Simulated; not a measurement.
**CHFGa (quartet): PBE, r2SCAN, PBE0, B3LYP, wB97M-V, B2PLYP over vertical spin and charge gaps, cc-pVTZ**

How well do these functionals follow the top wave-function level for CHFGa (quartet) over vertical spin and charge gaps?

The runs use an electronic-structure code, Gaussian basis; cc-pVTZ, all electrons in the functionals, frozen cores in the correlation of double hybrids and RPA.

To be run: PBE, r2SCAN, PBE0, B3LYP, wB97M-V, B2PLYP, at charge 0, quartet; charge 0, doublet; charge 0, sextet; charge 1, triplet; charge 1, quintet.

6 further runs of the same task are left out: 1 for a known fault of the program, 5 set aside as unsound or not needed. Runs told in other sessions of the task aren't counted.

### Step 1. What is computed

The geometry is a PBE0/def2-TZVP stationary point (not a proven minimum). No spin-orbit coupling is included. The filled d shell of Ga may be among the frozen orbitals whatever the setting's name suggests.

4 atoms, charge 0, spin multiplicity 4.

Atoms are counted from 1 here; the program's logs count them from 0.

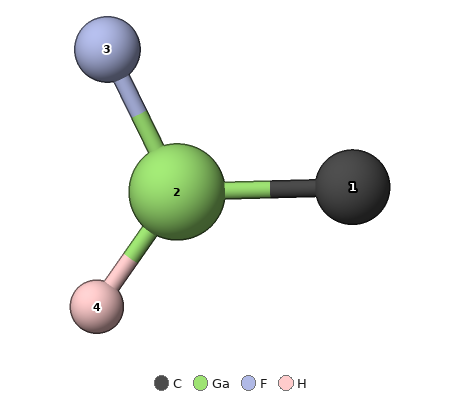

The geometry (carbon dark grey, gallium green, fluorine light blue, hydrogen pink); atoms are numbered from 1 in the order of the file.

No dispersion term is added; wB97M-V holds VV10 nonlocal correlation. B3LYP takes the VWN-RPA correlation.

The geometry shown and the zero of energy belong to the point charge 0, quartet. The yardstick, UCCSDT(Q), and other wave-function levels (R restricted, U unrestricted, valence and pair active spaces) come from earlier runs.

### Step 2. PBE, charge 0, quartet

in.yaml reads:

```yaml
crystal:
  periodic: [false, false, false]
  atoms:
    - {symbol: C, position_ang: [0.000000, -0.853315, 1.664130]}
    - {symbol: Ga, position_ang: [0.000000, 0.280570, 0.099192]}
    - {symbol: F, position_ang: [0.000000, -0.587217, -1.420473]}
    - {symbol: H, position_ang: [0.000000, 1.828378, 0.082706]}
basis:
  gaussian: {orbitals: cc-pVTZ}
magnetization: {spin_polarized: true, initial_magnetization: 3}
hamiltonian: {xc: {name: PBE}}
output: {orbitals: {seedname: orbitals}}
```

On the command line:

```bash
$ dft run in.yaml --threads 2 --pin off --events-out ev --progress --plain --max-ram 16896MiB --backend cuda --devices 0, --max-vram 18GiB
```

Log, cut to the lines that bear on the results:

```text
Functional definition: PBE
  name "PBE"
  cite "Perdew, Burke & Ernzerhof, Phys. Rev. Lett. 77, 3865 (1996) doi:10.1103/PhysRevLett.77.3865"
  parent pbe
[...]
733 factors; their error is unknown
[...]
mean field -56133.74583434 eV, -2062.8771105925 hartree, gradient 3.0e-5 eV, S^2 3.752538; 0 other end points of the search recorded, 0 dependent functions left out
reference -56133.74587569 eV, -2062.8771121122 hartree; 25, 22 occupied and 92, 95 virtual orbitals, 733 factors
Total energy: -56133.74587569 eV, -2062.8771121122 hartree
```

Run time: 1.8 s. Hardware: 1 × H100 (card shared with other runs) with 2 threads of AMD EPYC 7R13, shared host; peak host memory 0.79 GiB.

From the report: ⟨S²⟩ of the determinant 3.753 (pure quartet: 3.75).

### Step 3. PBE, charge 0, doublet

in.yaml: that of step 2 with these lines changed.

```diff
@@ -9,3 +9,3 @@
   gaussian: {orbitals: cc-pVTZ}
-magnetization: {spin_polarized: true, initial_magnetization: 3}
+magnetization: {spin_polarized: true, initial_magnetization: 1}
 hamiltonian: {xc: {name: PBE}}
```

Same command.

Log, cut to the lines that bear on the results:

```text
Functional definition: PBE
  name "PBE"
  cite "Perdew, Burke & Ernzerhof, Phys. Rev. Lett. 77, 3865 (1996) doi:10.1103/PhysRevLett.77.3865"
  parent pbe
[...]
733 factors; their error is unknown
[...]
mean field -56133.52133562 eV, -2062.8688604169 hartree, gradient 5.4e-6 eV, S^2 1.382108; 13 other end points of the search recorded, 0 dependent functions left out
reference -56133.52137528 eV, -2062.8688618741 hartree; 24, 23 occupied and 93, 94 virtual orbitals, 733 factors
Total energy: -56133.52137528 eV, -2062.8688618741 hartree
```

Run time: 6 s. Hardware: 1 × H100 (card shared with other runs) with 2 threads of AMD EPYC 7R13, shared host; peak host memory 0.81 GiB.

From the report: ⟨S²⟩ of the determinant 1.382 (pure doublet: 0.75). The determinant of PBE (⟨S²⟩ 1.38) is far from a pure spin state, so its energy mixes those of several spin states; that is harmless only where they are near-degenerate.

From charge 0, quartet: +21.7 kJ/mol.

### Step 4. PBE, charge 0, sextet

in.yaml: that of step 3 with these lines changed.

```diff
@@ -9,3 +9,3 @@
   gaussian: {orbitals: cc-pVTZ}
-magnetization: {spin_polarized: true, initial_magnetization: 1}
+magnetization: {spin_polarized: true, initial_magnetization: 5}
 hamiltonian: {xc: {name: PBE}}
```

Same command.

Log, cut to the lines that bear on the results:

```text
Functional definition: PBE
  name "PBE"
  cite "Perdew, Burke & Ernzerhof, Phys. Rev. Lett. 77, 3865 (1996) doi:10.1103/PhysRevLett.77.3865"
  parent pbe
[...]
733 factors; their error is unknown
[...]
mean field -56127.01935375 eV, -2062.6299169902 hartree, gradient 3.2e-5 eV, S^2 8.755256; 9 other end points of the search recorded, 0 dependent functions left out
reference -56127.01939825 eV, -2062.6299186256 hartree; 26, 21 occupied and 91, 96 virtual orbitals, 733 factors
Total energy: -56127.01939825 eV, -2062.6299186256 hartree
```

It took 3.7 s on 1 × H100 (card shared with other runs) with 2 threads of AMD EPYC 7R13, shared host; peak host memory 0.81 GiB.

From the report: ⟨S²⟩ of the determinant 8.755 (pure sextet: 8.75).

From charge 0, quartet: +649.0 kJ/mol.

### Step 5. PBE, charge 1, triplet

in.yaml: that of step 4 with these lines changed.

```diff
@@ -9,3 +9,4 @@
   gaussian: {orbitals: cc-pVTZ}
-magnetization: {spin_polarized: true, initial_magnetization: 5}
+total_charge: 1
+magnetization: {spin_polarized: true, initial_magnetization: 2}
 hamiltonian: {xc: {name: PBE}}
```

Same command.

Log, cut to the lines that bear on the results:

```text
Functional definition: PBE
  name "PBE"
  cite "Perdew, Burke & Ernzerhof, Phys. Rev. Lett. 77, 3865 (1996) doi:10.1103/PhysRevLett.77.3865"
  parent pbe
[...]
733 factors; their error is unknown
[...]
mean field -56123.70079816 eV, -2062.5079623217 hartree, gradient 2.1e-5 eV, S^2 2.008198; 9 other end points of the search recorded, 0 dependent functions left out
reference -56123.70083756 eV, -2062.5079637697 hartree; 24, 22 occupied and 93, 95 virtual orbitals, 733 factors
Total energy: -56123.70083756 eV, -2062.5079637697 hartree
```

Run time: 2.7 s. Hardware: 1 × H100 (card shared with other runs) with 2 threads of AMD EPYC 7R13, shared host; peak host memory 0.8 GiB.

From the report: ⟨S²⟩ of the determinant 2.008 (pure triplet: 2.00).

From charge 0, quartet: +969.2 kJ/mol.

### Step 6. PBE, charge 1, quintet

in.yaml: that of step 5 with these lines changed.

```diff
@@ -10,3 +10,3 @@
 total_charge: 1
-magnetization: {spin_polarized: true, initial_magnetization: 2}
+magnetization: {spin_polarized: true, initial_magnetization: 4}
 hamiltonian: {xc: {name: PBE}}
```

Launched as before.

Log, cut to the lines that bear on the results:

```text
Functional definition: PBE
  name "PBE"
  cite "Perdew, Burke & Ernzerhof, Phys. Rev. Lett. 77, 3865 (1996) doi:10.1103/PhysRevLett.77.3865"
  parent pbe
[...]
733 factors; their error is unknown
[...]
mean field -56121.40358922 eV, -2062.4235414501 hartree, gradient 2.9e-5 eV, S^2 6.006812; 4 other end points of the search recorded, 0 dependent functions left out
reference -56121.40363074 eV, -2062.4235429759 hartree; 25, 21 occupied and 92, 96 virtual orbitals, 733 factors
Total energy: -56121.40363074 eV, -2062.4235429759 hartree
```

Wall time 2.7 s (1 × H100 (card shared with other runs) with 2 threads of AMD EPYC 7R13, shared host); peak host memory 0.81 GiB.

From the report: ⟨S²⟩ of the determinant 6.007 (pure quintet: 6.00).

From charge 0, quartet: +1190.8 kJ/mol.

### Step 7. r2SCAN, charge 0, quartet

in.yaml: that of step 6 with these lines changed.

```diff
@@ -9,5 +9,4 @@
   gaussian: {orbitals: cc-pVTZ}
-total_charge: 1
-magnetization: {spin_polarized: true, initial_magnetization: 4}
-hamiltonian: {xc: {name: PBE}}
-output: {orbitals: {seedname: orbitals}}
+magnetization: {spin_polarized: true, initial_magnetization: 3}
+hamiltonian: {xc: {name: r2SCAN}}
+output: {forces: true}
```

Launched as before.

Log:

```text
Functional definition: r2SCAN
  name "r2SCAN"
  cite "Furness, Kaplan, Ning, Perdew & Sun, J. Phys. Chem. Lett. 11, 8208 (2020) doi:10.1021/acs.jpclett.0c02405"
  cite "Furness, Kaplan, Ning, Perdew & Sun, J. Phys. Chem. Lett. 11, 9248 (2020) doi:10.1021/acs.jpclett.0c03077"
  parent r2scan
  parameter k0 = 0.174
  parameter k1 = 0.065
  parameter a1 = 4.9479
  exchange = r2scan_x(k0 = k0, k1 = k1, a1 = a1)
  correlation = r2scan_c
733 factors; their error is unknown
mean field evaluation 1: about -56140.5283 eV, gradient 3.3e1 eV
mean field evaluation 2: about -56123.6832 eV, gradient 8.0e1 eV
mean field evaluation 4: about -56143.9500 eV, gradient 4.5e0 eV
mean field evaluation 8: about -56144.0514 eV, gradient 6.2e-2 eV
mean field evaluation 16: about -56144.0321 eV, gradient 3.1e-5 eV
mean field -56144.03210671 eV, -2063.2551241297 hartree, gradient 3.3e-5 eV, S^2 3.754432; 0 other end points of the search recorded, 0 dependent functions left out
the calculation of the forces begins
reference -56144.03212208 eV, -2063.2551246946 hartree; 25, 22 occupied and 92, 95 virtual orbitals, 733 factors
Total energy: -56144.03212208 eV, -2063.2551246946 hartree
Atom 0 at     0.000000    -0.853315     1.664130 Å, force    -0.000000     0.047918    -0.087129 eV/Å
Atom 1 at     0.000000     0.280570     0.099192 Å, force    -0.000000     0.054034     0.056592 eV/Å
Atom 2 at     0.000000    -0.587217    -1.420473 Å, force    -0.000000     0.015382     0.038298 eV/Å
Atom 3 at     0.000000     1.828378     0.082706 Å, force    -0.000000    -0.117333    -0.007762 eV/Å
Dipole moment:     0.000000     0.328256     0.208285 e Å
```

Run time: 2.2 s. Hardware: 1 × H100 (card shared with other runs) with 2 threads of AMD EPYC 7R13, shared host; peak host memory 0.83 GiB.

From the report: ⟨S²⟩ of the determinant 3.754 (pure quartet: 3.75).

### Step 8. r2SCAN, charge 0, doublet

in.yaml: that of step 7 with these lines changed.

```diff
@@ -9,3 +9,3 @@
   gaussian: {orbitals: cc-pVTZ}
-magnetization: {spin_polarized: true, initial_magnetization: 3}
+magnetization: {spin_polarized: true, initial_magnetization: 1}
 hamiltonian: {xc: {name: r2SCAN}}
```

Same command.

Log:

```text
Functional definition: r2SCAN
  name "r2SCAN"
  cite "Furness, Kaplan, Ning, Perdew & Sun, J. Phys. Chem. Lett. 11, 8208 (2020) doi:10.1021/acs.jpclett.0c02405"
  cite "Furness, Kaplan, Ning, Perdew & Sun, J. Phys. Chem. Lett. 11, 9248 (2020) doi:10.1021/acs.jpclett.0c03077"
  parent r2scan
  parameter k0 = 0.174
  parameter k1 = 0.065
  parameter a1 = 4.9479
  exchange = r2scan_x(k0 = k0, k1 = k1, a1 = a1)
  correlation = r2scan_c
733 factors; their error is unknown
mean field evaluation 1: about -56139.9437 eV, gradient 3.3e1 eV
mean field evaluation 2: about -56100.8347 eV, gradient 1.1e2 eV
mean field evaluation 4: about -56142.9224 eV, gradient 8.8e0 eV
mean field evaluation 8: about -56143.3196 eV, gradient 7.5e-1 eV
mean field evaluation 16: about -56143.6804 eV, gradient 4.5e-3 eV
mean field evaluation 32: about -56143.4956 eV, gradient 1.4e0 eV
mean field -56143.68044236 eV, -2063.2422007033 hartree, gradient 1.0e-5 eV, S^2 1.491653; 4 other end points of the search recorded, 0 dependent functions left out
the calculation of the forces begins
reference -56143.68045741 eV, -2063.2422012565 hartree; 24, 23 occupied and 93, 94 virtual orbitals, 733 factors
Total energy: -56143.68045741 eV, -2063.2422012565 hartree
Atom 0 at     0.000000    -0.853315     1.664130 Å, force     0.000000    -0.363588     0.448970 eV/Å
Atom 1 at     0.000000     0.280570     0.099192 Å, force    -0.000000     0.359750    -0.312510 eV/Å
Atom 2 at     0.000000    -0.587217    -1.420473 Å, force     0.000000    -0.000681    -0.063031 eV/Å
Atom 3 at     0.000000     1.828378     0.082706 Å, force     0.000000     0.004518    -0.073428 eV/Å
Dipole moment:     0.000000     0.343804     0.178103 e Å
```

Wall time 7 s (1 × H100 (card shared with other runs) with 2 threads of AMD EPYC 7R13, shared host); peak host memory 0.84 GiB.

From the report: ⟨S²⟩ of the determinant 1.492 (pure doublet: 0.75). The determinant of r2SCAN (⟨S²⟩ 1.49) is far from a pure spin state, so its energy mixes those of several spin states; that is harmless only where they are near-degenerate.

From charge 0, quartet: +33.9 kJ/mol.

### Step 9. r2SCAN, charge 0, sextet

in.yaml: that of step 8 with these lines changed.

```diff
@@ -9,4 +9,3 @@
   gaussian: {orbitals: cc-pVTZ}
-magnetization: {spin_polarized: true, initial_magnetization: 1}
+magnetization: {spin_polarized: true, initial_magnetization: 5}
 hamiltonian: {xc: {name: r2SCAN}}
-output: {forces: true}
```

Launched as before.

Log, cut to the lines that bear on the results:

```text
Functional definition: r2SCAN
  name "r2SCAN"
  cite "Furness, Kaplan, Ning, Perdew & Sun, J. Phys. Chem. Lett. 11, 8208 (2020) doi:10.1021/acs.jpclett.0c02405"
  cite "Furness, Kaplan, Ning, Perdew & Sun, J. Phys. Chem. Lett. 11, 9248 (2020) doi:10.1021/acs.jpclett.0c03077"
  parent r2scan
[...]
733 factors; their error is unknown
[...]
mean field -56137.29811947 eV, -2063.0076546631 hartree, gradient 5.0e-5 eV, S^2 8.760407; 10 other end points of the search recorded, 0 dependent functions left out
reference -56137.29813669 eV, -2063.0076552962 hartree; 26, 21 occupied and 91, 96 virtual orbitals, 733 factors
Total energy: -56137.29813669 eV, -2063.0076552962 hartree
```

It took 5.5 s on 1 × H100 (card shared with other runs) with 2 threads of AMD EPYC 7R13, shared host; peak host memory 0.84 GiB.

From the report: ⟨S²⟩ of the determinant 8.760 (pure sextet: 8.75).

From charge 0, quartet: +649.7 kJ/mol.

### Step 10. r2SCAN, charge 1, triplet

in.yaml: that of step 9 with these lines changed.

```diff
@@ -9,3 +9,4 @@
   gaussian: {orbitals: cc-pVTZ}
-magnetization: {spin_polarized: true, initial_magnetization: 5}
+total_charge: 1
+magnetization: {spin_polarized: true, initial_magnetization: 2}
 hamiltonian: {xc: {name: r2SCAN}}
```

The command is unchanged.

Log, cut to the lines that bear on the results:

```text
Functional definition: r2SCAN
  name "r2SCAN"
  cite "Furness, Kaplan, Ning, Perdew & Sun, J. Phys. Chem. Lett. 11, 8208 (2020) doi:10.1021/acs.jpclett.0c02405"
  cite "Furness, Kaplan, Ning, Perdew & Sun, J. Phys. Chem. Lett. 11, 9248 (2020) doi:10.1021/acs.jpclett.0c03077"
  parent r2scan
[...]
733 factors; their error is unknown
[...]
mean field -56133.75391935 eV, -2062.8774077110 hartree, gradient 1.2e-5 eV, S^2 2.008734; 9 other end points of the search recorded, 0 dependent functions left out
reference -56133.75393431 eV, -2062.8774082611 hartree; 24, 22 occupied and 93, 95 virtual orbitals, 733 factors
Total energy: -56133.75393431 eV, -2062.8774082611 hartree
```

It took 3.4 s on 1 × H100 (card shared with other runs) with 2 threads of AMD EPYC 7R13, shared host; peak host memory 0.84 GiB.

From the report: ⟨S²⟩ of the determinant 2.009 (pure triplet: 2.00).

From charge 0, quartet: +991.7 kJ/mol.

### Step 11. r2SCAN, charge 1, quintet

in.yaml: that of step 10 with these lines changed.

```diff
@@ -10,3 +10,3 @@
 total_charge: 1
-magnetization: {spin_polarized: true, initial_magnetization: 2}
+magnetization: {spin_polarized: true, initial_magnetization: 4}
 hamiltonian: {xc: {name: r2SCAN}}
```

The command is unchanged.

Log, cut to the lines that bear on the results:

```text
Functional definition: r2SCAN
  name "r2SCAN"
  cite "Furness, Kaplan, Ning, Perdew & Sun, J. Phys. Chem. Lett. 11, 8208 (2020) doi:10.1021/acs.jpclett.0c02405"
  cite "Furness, Kaplan, Ning, Perdew & Sun, J. Phys. Chem. Lett. 11, 9248 (2020) doi:10.1021/acs.jpclett.0c03077"
  parent r2scan
[...]
733 factors; their error is unknown
[...]
mean field -56131.59453456 eV, -2062.7980517837 hartree, gradient 5.1e-5 eV, S^2 6.014372; 6 other end points of the search recorded, 0 dependent functions left out
reference -56131.59454977 eV, -2062.7980523428 hartree; 25, 21 occupied and 92, 96 virtual orbitals, 733 factors
Total energy: -56131.59454977 eV, -2062.7980523428 hartree
```

Wall time 5 s (1 × H100 (card shared with other runs) with 2 threads of AMD EPYC 7R13, shared host); peak host memory 0.82 GiB.

From the report: ⟨S²⟩ of the determinant 6.014 (pure quintet: 6.00).

From charge 0, quartet: +1200.0 kJ/mol.

### Step 12. PBE0, charge 0, quartet

in.yaml: that of step 11 with these lines changed.

```diff
@@ -9,4 +9,4 @@
   gaussian: {orbitals: cc-pVTZ}
-total_charge: 1
-magnetization: {spin_polarized: true, initial_magnetization: 4}
-hamiltonian: {xc: {name: r2SCAN}}
+magnetization: {spin_polarized: true, initial_magnetization: 3}
+hamiltonian: {xc: {name: PBE0}}
+output: {forces: true, orbitals: {seedname: orbitals}}
```

The command is unchanged.

Log, cut to the lines that bear on the results:

```text
Functional definition: PBE0
  name "PBE0"
  cite "Adamo & Barone, J. Chem. Phys. 110, 6158 (1999) doi:10.1063/1.478522"
  cite "Perdew, Burke & Ernzerhof, Phys. Rev. Lett. 77, 3865 (1996) doi:10.1103/PhysRevLett.77.3865"
  parent pbe
[...]
779 factors; their error is unknown
[...]
mean field -56135.01660488 eV, -2062.9238105484 hartree, gradient 2.7e-5 eV, S^2 3.752741; 0 other end points of the search recorded, 0 dependent functions left out
[...]
Total energy: -56135.01663534 eV, -2062.9238116680 hartree
Atom 0 at     0.000000    -0.853315     1.664130 Å, force    -0.000000     0.002471    -0.002624 eV/Å
Atom 1 at     0.000000     0.280570     0.099192 Å, force     0.000000     0.010231    -0.038959 eV/Å
Atom 2 at     0.000000    -0.587217    -1.420473 Å, force    -0.000000     0.012512     0.033974 eV/Å
Atom 3 at     0.000000     1.828378     0.082706 Å, force    -0.000000    -0.025214     0.007609 eV/Å
Dipole moment:     0.000000     0.347608     0.209072 e Å
```

Wall time 2.5 s (1 × H100 (card shared with other runs) with 2 threads of AMD EPYC 7R13, shared host); peak host memory 0.82 GiB.

From the report: ⟨S²⟩ of the determinant 3.753 (pure quartet: 3.75).

### Step 13. PBE0, charge 0, doublet

in.yaml: that of step 12 with these lines changed.

```diff
@@ -9,3 +9,3 @@
   gaussian: {orbitals: cc-pVTZ}
-magnetization: {spin_polarized: true, initial_magnetization: 3}
+magnetization: {spin_polarized: true, initial_magnetization: 1}
 hamiltonian: {xc: {name: PBE0}}
```

The command is unchanged.

Log, cut to the lines that bear on the results:

```text
Functional definition: PBE0
  name "PBE0"
  cite "Adamo & Barone, J. Chem. Phys. 110, 6158 (1999) doi:10.1063/1.478522"
  cite "Perdew, Burke & Ernzerhof, Phys. Rev. Lett. 77, 3865 (1996) doi:10.1103/PhysRevLett.77.3865"
  parent pbe
[...]
779 factors; their error is unknown
[...]
mean field -56134.71936089 eV, -2062.9128870333 hartree, gradient 4.6e-6 eV, S^2 1.406791; 4 other end points of the search recorded, 0 dependent functions left out
[...]
Total energy: -56134.71939025 eV, -2062.9128881123 hartree
Atom 0 at     0.000000    -0.853315     1.664130 Å, force    -0.000000    -0.470468     0.614663 eV/Å
Atom 1 at     0.000000     0.280570     0.099192 Å, force     0.000000     0.397614    -0.464827 eV/Å
Atom 2 at     0.000000    -0.587217    -1.420473 Å, force    -0.000000    -0.018066    -0.090487 eV/Å
Atom 3 at     0.000000     1.828378     0.082706 Å, force    -0.000000     0.090919    -0.059349 eV/Å
Dipole moment:     0.000000     0.350997     0.183962 e Å
```

Wall time 6 s (1 × H100 (card shared with other runs) with 2 threads of AMD EPYC 7R13, shared host); peak host memory 0.82 GiB.

From the report: ⟨S²⟩ of the determinant 1.407 (pure doublet: 0.75). The determinant of PBE0 (⟨S²⟩ 1.41) is far from a pure spin state, so its energy mixes those of several spin states; that is harmless only where they are near-degenerate.

From charge 0, quartet: +28.7 kJ/mol.

### Step 14. PBE0, charge 0, sextet

in.yaml: that of step 13 with these lines changed.

```diff
@@ -9,4 +9,4 @@
   gaussian: {orbitals: cc-pVTZ}
-magnetization: {spin_polarized: true, initial_magnetization: 1}
+magnetization: {spin_polarized: true, initial_magnetization: 5}
 hamiltonian: {xc: {name: PBE0}}
-output: {forces: true, orbitals: {seedname: orbitals}}
+output: {orbitals: {seedname: orbitals}}
```

Same command.

Log, cut to the lines that bear on the results:

```text
Functional definition: PBE0
  name "PBE0"
  cite "Adamo & Barone, J. Chem. Phys. 110, 6158 (1999) doi:10.1063/1.478522"
  cite "Perdew, Burke & Ernzerhof, Phys. Rev. Lett. 77, 3865 (1996) doi:10.1103/PhysRevLett.77.3865"
  parent pbe
[...]
779 factors; their error is unknown
[...]
mean field -56128.03826474 eV, -2062.6673612783 hartree, gradient 1.4e-5 eV, S^2 8.759266; 6 other end points of the search recorded, 0 dependent functions left out
reference -56128.03829817 eV, -2062.6673625068 hartree; 26, 21 occupied and 91, 96 virtual orbitals, 779 factors
Total energy: -56128.03829817 eV, -2062.6673625068 hartree
```

Wall time 8 s (1 × H100 (card shared with other runs) with 2 threads of AMD EPYC 7R13, shared host); peak host memory 0.82 GiB.

From the report: ⟨S²⟩ of the determinant 8.759 (pure sextet: 8.75).

From charge 0, quartet: +673.3 kJ/mol.

### Step 15. PBE0, charge 1, triplet

in.yaml: that of step 14 with these lines changed.

```diff
@@ -9,3 +9,4 @@
   gaussian: {orbitals: cc-pVTZ}
-magnetization: {spin_polarized: true, initial_magnetization: 5}
+total_charge: 1
+magnetization: {spin_polarized: true, initial_magnetization: 2}
 hamiltonian: {xc: {name: PBE0}}
```

The command is unchanged.

Log, cut to the lines that bear on the results:

```text
Functional definition: PBE0
  name "PBE0"
  cite "Adamo & Barone, J. Chem. Phys. 110, 6158 (1999) doi:10.1063/1.478522"
  cite "Perdew, Burke & Ernzerhof, Phys. Rev. Lett. 77, 3865 (1996) doi:10.1103/PhysRevLett.77.3865"
  parent pbe
[...]
779 factors; their error is unknown
[...]
mean field -56124.73669065 eV, -2062.5460306683 hartree, gradient 1.5e-5 eV, S^2 2.006000; 3 other end points of the search recorded, 0 dependent functions left out
reference -56124.73671994 eV, -2062.5460317450 hartree; 24, 22 occupied and 93, 95 virtual orbitals, 779 factors
Total energy: -56124.73671994 eV, -2062.5460317450 hartree
```

It took 2.1 s on 1 × H100 (card shared with other runs) with 2 threads of AMD EPYC 7R13, shared host; peak host memory 0.82 GiB.

From the report: ⟨S²⟩ of the determinant 2.006 (pure triplet: 2.00).

From charge 0, quartet: +991.9 kJ/mol.

(Part 1 of 3 ends here.)
